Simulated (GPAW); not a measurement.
# Electron bands of PbTe

PbTe, cubic, space group Fm3̄m (No. 225), with a = 6.462 Å. The plot shows bands calculated in GPAW with the PBE functional (a plane-wave cutoff of 450 eV). Dots are the computed points. Zero is the top of the valence band.

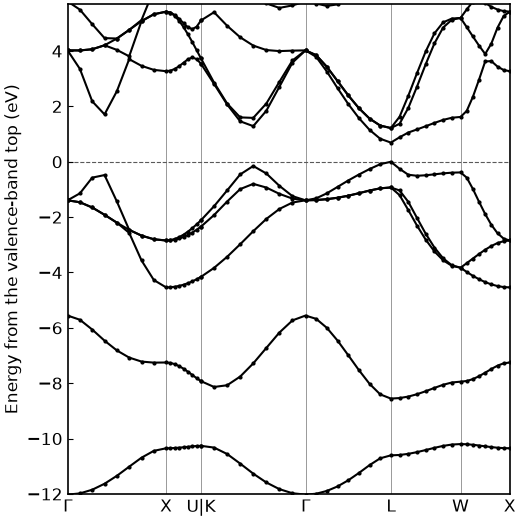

Both band edges lie at L on this path. The gap is 0.69 eV and direct on this path, to within 0.01 eV. The uppermost set of filled bands, three in number, spans 4.5 eV on these lines. A gap of 1.0 eV parts them from the next set. Spin–orbit coupling is left out; with Pb and Te in the crystal it would split and shift some of these bands, gaps included.

Measured cost of this study's runs, whether or not they are used above (GPAW, PBE, TePb, 2 atoms, cutoff 450 eV), all on 4 MPI ranks of Arm Neoverse V1, shared host:

| run | k-mesh | wall time |
| --- | --- | --- |
| SCF | 6×6×6 | 5.8 s |
| bands | – | 11 s |

Each time is that of one step. Some steps read the files of earlier runs, which need not all be listed here.
